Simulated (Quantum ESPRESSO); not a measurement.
# Holding the magnetic moment of NiCl₂

NiCl₂ (space group R3̄m, No. 166), a = 3.543 Å and c = 17.335 Å. The total spin moment was held at a series of values (the cell holds 3 atoms), calculated in Quantum ESPRESSO with the PBEsol+U functional (a plane-wave cutoff of 544 eV and 8 × 8 × 8 k-points), with U = 3.6 eV on Ni d. The second plot shows the slope dE/dM, which is the magnetic field needed to hold each moment (1 meV/μB is 17.3 T). Energies count from the state without a moment.

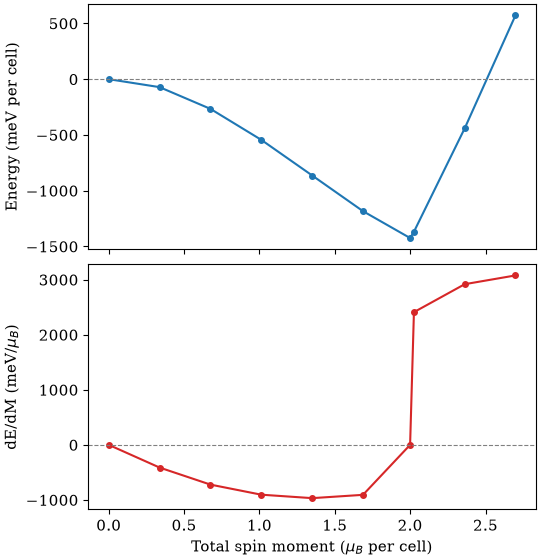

The curve falls from the start: without spin the crystal is unstable towards a moment. A run with a free moment settles at 2.00 μB per cell, where the slope vanishes. The lowest point of the curve is 1420 meV below the state without spin. Holding 2.70 μB would take about 53000 T, far more than any laboratory magnet gives. Only uniform moments are compared here; antiferromagnetic orders would need separate runs.

Wall times in the study that this comes from, which may hold more runs than are used here (Quantum ESPRESSO's pw.x, SCF, PBEsol+U, spin-polarised, NiCl2, 3 atoms, k-mesh 8×8×8, cutoff 544.2 eV): 10 runs, 3.4 to 4 min each, on 2 MPI ranks of Intel Xeon Platinum 8175M at 2.50GHz (Skylake/Cascade Lake), shared host.

[This study's Quantum ESPRESSO runs used version 7.5.]
